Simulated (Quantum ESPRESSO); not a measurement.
# Electron–phonon coupling in Au

Gold (Au), cubic, space group Fm3̄m (No. 225), a = 4.154 Å. Computed with PBE in Quantum ESPRESSO: phonons by linear response on 4 × 4 × 4 wavevectors, at the computed lattice constants.

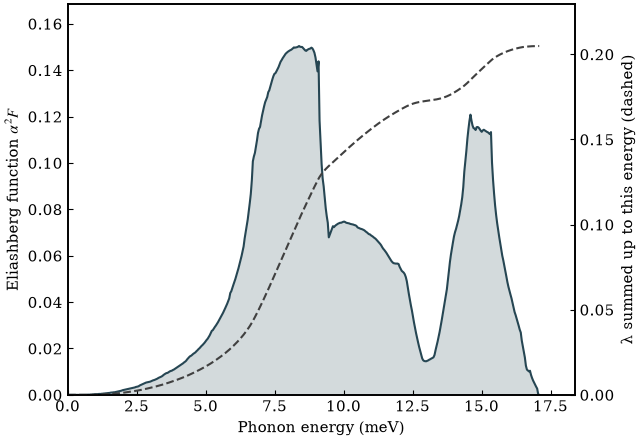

α²F counts the phonons at each energy, weighted by how strongly they scatter electrons at the Fermi level; λ is twice the integral of α²F(ω)/ω. The dashed line ends at λ = 0.20. Phonons under 8.4 meV supply half of it. The logarithmic mean of the phonon energies, weighted by the coupling, is 8.4 meV.

Spin–orbit coupling is left out; with Au in the crystal it can change these values noticeably.

Wall times in the study that this comes from, which may hold more runs than are used here (PBE, Au, 1 atom, k-mesh 16×16×16, cutoff 76 Ry, q-mesh 4×4×4), on shared hosts:

| program | run | hardware | wall time |
| --- | --- | --- | --- |
| Quantum ESPRESSO's ph.x | phonons by linear response | 4 MPI ranks of Arm Neoverse V2 | 44 min |
| Quantum ESPRESSO's matdyn.x | phonon density of states, Eliashberg function | 1 thread of Arm Neoverse V2 | 15 s |

Each time is that of one step. Some steps read the files of earlier runs, which need not all be listed here.

[This study's Quantum ESPRESSO runs used version 7.5.]
